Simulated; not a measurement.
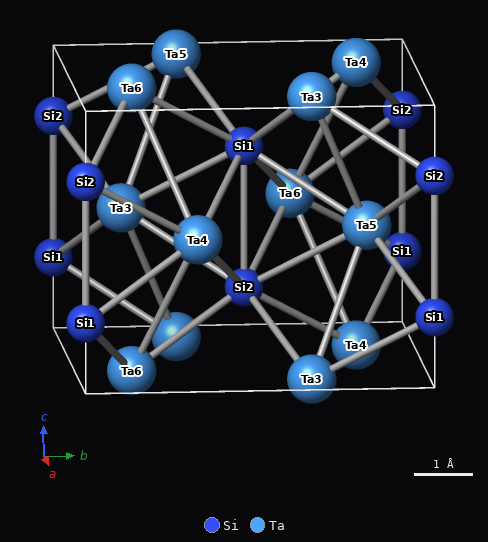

Fig. 1: The structure (ball-and-stick view of the cell 2 times as large as that of the calculation, set on its symmetry axes, seen at an oblique angle; atoms are numbered from 1 in the order of the input). An atom can appear more than once, as a periodic image.

**Ta₂Si: single-point calculation**

Ta₂Si (I4/mcm, 6 atoms in the cell), computed with DFT PBEsol, scalar-relativistic, plane waves, PAW, no spin polarisation.

The structure derives from a Materials Project entry. It belongs to a series of runs on one base structure; here: bulk in the cell of the (1 0 1) plane. Figures and captions count atoms from 1; the log counts them from 0 in places.

### Input file
```yaml
crystal:
  lattice:
    - [5.0179442177, 0.0, 0.0]
    - [1.2654370599, 4.8557628875, 0.0]
    - [2.4870700979, -1.955845759, 3.8947289851]
  atoms:
    - { symbol: Si, position: [0.75, 0.0, 0.25] }
    - { symbol: Si, position: [0.25, 0.0, 0.75] }
    - { symbol: Ta, position: [0.3369338057, 0.5, 0.8369338057] }
    - { symbol: Ta, position: [0.1630661943, 0.1738676114, 0.3369338057] }
    - { symbol: Ta, position: [0.6630661943, 0.5, 0.1630661943] }
    - { symbol: Ta, position: [0.8369338057, 0.8261323886, 0.6630661943] }
basis:
  ecutwfc: 420
kpoints:
  mp_grid: { grid: [7, 7, 9] }
hamiltonian:
  xc: pbesol
scf:
  occupations: { method: gaussian, width: 0.1 }
output:
  forces: true
  stress: true
  eigenvalues: true
```

Hardware: 4 threads of Arm Neoverse V2, 24 GiB of memory available, shared host.

Run as:
```bash
dft run input.yaml --threads 4 --pin off --max-ram 9216MiB --backend cpu --events-out ev --progress --plain --runs-dir out
```

### Log
```
Warning: crystal.symmetry: narrowed to the stabiliser of the k-point mesh — unitary ops 16 → 2; excluded 14 operations that carry a point of the 7×7×9 mesh (shift [0, 0, 0]) off the mesh (the run samples exactly the mesh kpoints.mp_grid names, as under crystal.symmetry.detect: false, and its converged state has the mesh's symmetry, not the crystal's; ε∞, the Born charges and the force constants of a linear response (`dielectric:` by the response, `phonons.method: dfpt`) are averaged over those of the crystal's operations that the state keeps within a tolerance, where `mesh_tensors`, `unaveraged_element` or `gamma_mean_max_change_ev_ang2` stands beside them; a row that `dielectric.field_direction` solves alone is averaged likewise, with nothing beside; a Γ-centred mesh of equal divisions is mapped onto itself by every operation and keeps the whole group, as does a half-shifted one under kpoints.further_shifts: images)
Engine: dft, aarch64-unknown-linux-gnu
Pseudopotentials: kind: paw
Pseudopotential: Si, paw, valence charge 4, recommended cutoff 420 eV (normal), Si.paw
Pseudopotential: Ta, paw, valence charge 13, recommended cutoff 420 eV (normal), Ta.paw
Functional definition: PBEsol
  exchange = pbesol_x
  correlation = pbesol_c
Crystal: 6 atoms, lattice volume = 94.899 Å³
Basis set: ecut = 420 eV, 1881 PW (Γ), exchange–correlation on 72×72×72 points (8 copies of the dense FFT grid, shifted against one another)
Bands: 36, of which v1, the nominal top of the filled ones, is band 30 counted from 1 (29 counted from 0)
Symmetry: 2 space group operations
k-points: 221 of 441
Non-local potential: Si, projectors of the file, l = 0: 2, l = 1: 2, l = 2: 2
Non-local potential: Ta, projectors of the file, l = 0: 3, l = 1: 2, l = 2: 2, l = 3: 1
PAW form: soft (Blöchl's): semilocal exchange-correlation on the pseudo side does not see the compensation charge
PAW frozen core: Si, regenerated for the run's functional, and the local potential with it (the file was generated under x = pbe(κ = 0.804, μ = 0.2195149727645171), c = pbe(β = 0.06672455060314922))
PAW frozen core: Ta, regenerated for the run's functional, and the local potential with it (the file was generated under x = pbe(κ = 0.804, μ = 0.2195149727645171), c = pbe(β = 0.06672455060314922))
PAW one-centre angular grid: Si, 110 points (default); XC on 64 Gauss nodes
PAW one-centre angular grid: Ta, 590 points (default); XC on 64 Gauss nodes
Initial density: superposition of atomic densities (neutral atoms: chi_scale 0, normalization atom), corrected by the library's trained network
Initial wavefunctions: pseudopotential atomic-orbital guess
Functional: x = pbesol(κ = 0.804, μ = 0.12345679012345678), c = pbesol(β = 0.046)
SCF iter   1: F=—  HF=-40472.627327 eV  |F-HF|=—  |Δ(HF+E_count)|=         —  Δρ=3.39e-3  dr2=7.41e-3  ethr=1.77e-3  ⟨swp⟩=5.6  Hψ=33701  notcnv=0
preconditioner: auto → Kerker (q_TF=auto, 2.528 Å⁻¹)  [metal: Δε(μ)=0.009 eV  Ē_g=5.487 eV  σ=0.100 eV  W_gap=0.05  n_scr=18 (ndim 8)  ℏωp=20.2 eV  f_vac=0.000  D(μ)=3.34/eV (n_scr^D=18)]
SCF iter   2: F=—  HF=-40472.626419 eV  |F-HF|=—  |Δ(HF+E_count)|=   9.08e-4  Δρ=2.04e-3  dr2=2.49e-3  ethr=1.23e-5  ⟨swp⟩=2.2  Hψ=13678  notcnv=0
SCF iter   3: F=—  HF=-40472.626122 eV  |F-HF|=—  |Δ(HF+E_count)|=   2.97e-4  Δρ=2.51e-4  dr2=8.57e-5  ethr=4.15e-6  ⟨swp⟩=2.0  Hψ=10729  notcnv=0
SCF iter   4: F=—  HF=-40472.626107 eV  |F-HF|=—  |Δ(HF+E_count)|=   1.49e-5  Δρ=9.14e-5  dr2=9.78e-6  ethr=1.43e-7  ⟨swp⟩=2.0  Hψ=10585  notcnv=0
SCF iter   5: F=—  HF=-40472.626105 eV  |F-HF|=—  |Δ(HF+E_count)|=   2.17e-6  Δρ=1.15e-5  dr2=1.52e-7  ethr=1.63e-8  ⟨swp⟩=2.0  Hψ=10854  notcnv=0
SCF iter   6: F=-40472.626105 eV  HF=-40472.626105 eV  |F-HF|=4.14e-9  |Δ(HF+E_count)|=   2.31e-8  Δρ=2.16e-6  dr2=6.24e-9  ethr=1.67e-10  ⟨swp⟩=8.7  Hψ=30765  notcnv=0
SCF 1 converged in 6 iterations: F = -40472.626105 eV  dr2 = 6.24e-9
  greatest PAW one-centre occupation: 1.000 electrons in one spin orbital (limit 2), on the Ta atom at site 5 (counted from 0), in its partial waves of l = 0
```

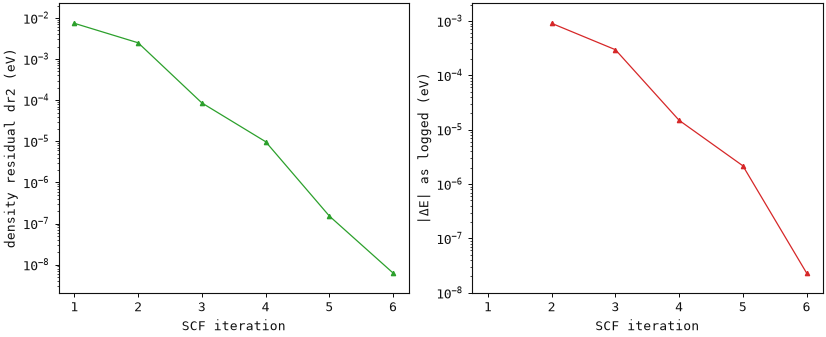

Fig. 2: Convergence of the self-consistent field: density residual dr2 and size of the energy change against the SCF iteration. The residual falls at every step.

```
SCF converged after 6 iterations
Free energy (F): -40472.626105 eV
Harris-Foulkes:  -40472.626105 eV  (|F-HF|=4.14e-9)
Internal energy: -40472.609390 eV  (E = F + TS)
E sigma→0 (E₀):  -40472.617748 eV
Entropy (-TS):   -0.016715 eV (-2.786 meV/atom)
Fermi energy:    17.682999 eV
--- Per-component energies (eV) ---
  E_band       = -408.372216
  E_kinetic    = 1555.846372
  E_local      = -2466.366576  (includes V_loc(G=0)·N_el)
  E_nonlocal   = 119.958478
  E_hartree    = 883.107363
  E_xc         = -983.693598
  E_vxc        = -917.151377  (∫ρ·V_xc dr)
  E_paw        = -34088.727387  (= ΣΔE_a)
  E_vpaw       = -466.875240  (= ΣTr[D̂ρ^β])
  E_aug_tail   = 0.000538  (compensation charges beyond the density's cutoff)
  E_ewald      = -5493.652289
  E_core_change = 0.917707  (= ΣΔE_core)
  E_smearing   = -0.016715  (= −TS)
  E_closure    = -0.000000  (closes the sum)
  Σ components = -40472.626105   (vs F -40472.626105, Δ=0.00e0)
--- Forces (eV/Å), atoms counted from 1 ---
  atom   1  Si    -0.00586523     0.00334507    -0.00290646
  atom   2  Si     0.00586523    -0.00334507     0.00290646
  atom   3  Ta    -0.00253983    -0.00705415     0.01488889
  atom   4  Ta    -0.01076603    -0.00370563     0.00192589
  atom   5  Ta     0.00253983     0.00705415    -0.01488889
  atom   6  Ta     0.01076603     0.00370563    -0.00192589
  max |Σ_I F_I| component: 1.73e-18 eV/Å
--- Stress (GPa, compression-positive) ---
        0.009394       0.098573      -0.144205
        0.098573      -0.045581      -0.036144
       -0.144205      -0.036144      -0.049110
  P = ⅓ Tr σ = -0.0284 GPa (-0.284 kbar)
--- Band table (eV; the first three rows and the last of 221) ---
  k-point 0: bands = ["-50.0135", "-49.9725", "-49.9284", "-49.9278", "-16.7458", "-16.7385", "-16.7377", "-16.6816", "-16.6815", "-16.6560", "-16.6374", "-16.5202", "-16.4029", "-16.1435", "-16.1174", "-16.1168", "5.5997", "10.1928", "12.7175", "12.9022", "13.4026", "13.4030", "15.1434", "15.1436", "15.1593", "15.1595", "15.1755", "15.6788", "17.8960", "17.9020", "18.6143", "19.0381", "19.0383", "19.2953", "19.2956", "19.4052"]
  k-point 1: bands = ["-50.0108", "-49.9720", "-49.9300", "-49.9293", "-16.7772", "-16.7691", "-16.7429", "-16.6521", "-16.6473", "-16.6411", "-16.6378", "-16.5225", "-16.3779", "-16.1718", "-16.1210", "-16.1204", "5.7357", "10.0382", "12.6412", "12.7732", "13.4258", "13.6951", "14.7264", "15.1229", "15.1375", "15.2017", "15.2070", "16.0279", "17.5477", "17.7450", "18.4892", "18.8753", "19.0906", "19.4434", "19.4540", "19.8832"]
  k-point 2: bands = ["-50.0033", "-49.9707", "-49.9348", "-49.9334", "-16.8141", "-16.8108", "-16.7547", "-16.6432", "-16.6213", "-16.5953", "-16.5842", "-16.5226", "-16.3299", "-16.2539", "-16.1309", "-16.1247", "6.1257", "9.5992", "12.3254", "12.8187", "13.5757", "14.0995", "14.2655", "14.9665", "15.0866", "15.3434", "15.3756", "16.3167", "17.0444", "17.2961", "18.1772", "18.8795", "19.2826", "19.7499", "19.8809", "20.4159"]
  k-point 220: bands = ["-49.9792", "-49.9717", "-49.9469", "-49.9446", "-16.8402", "-16.8201", "-16.7236", "-16.6561", "-16.6201", "-16.5959", "-16.4795", "-16.4725", "-16.3827", "-16.3311", "-16.1401", "-16.1323", "7.5690", "8.1539", "11.9423", "12.4100", "13.6144", "14.0588", "14.9039", "15.0245", "15.5040", "15.5605", "15.6635", "15.9418", "16.3706", "16.8658", "18.0170", "18.9474", "19.5026", "19.7576", "20.4045", "20.6009"]
```

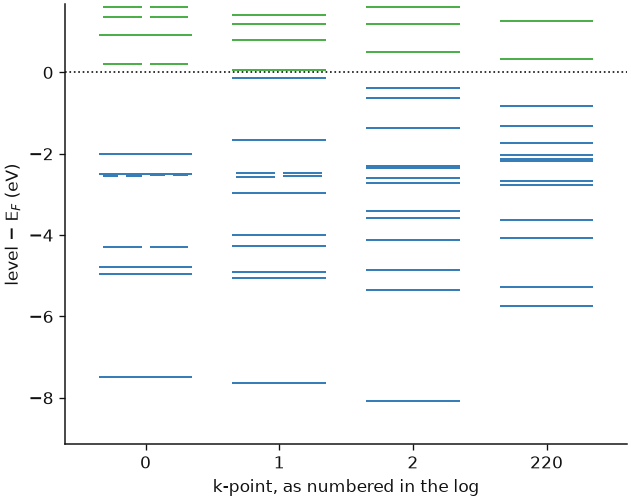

Fig. 3: Kohn–Sham levels near the Fermi level (dotted) at the few k-points that the log prints; levels within 0.02 eV of each other stand side by side. The system is metallic on the full mesh.

### Results in brief

- outcome: converged
- space group (tolerance 0.01 Å): I4/mcm (140)
- electrons treated: 60
- free energy: −40472.6261 eV
- Fermi energy: 17.683 eV
- gap on the k-point mesh: none (metallic)
- pressure: −0.03 GPa
- largest force (length of the vector): 0.017 eV/Å
- wall time: 8.7 s (CPU time 33 s)
- peak memory: 0.75 GiB

Warnings of the run: the k-point mesh lowers the symmetry that the run can use. Spin–orbit coupling is left out, which matters for Ta.
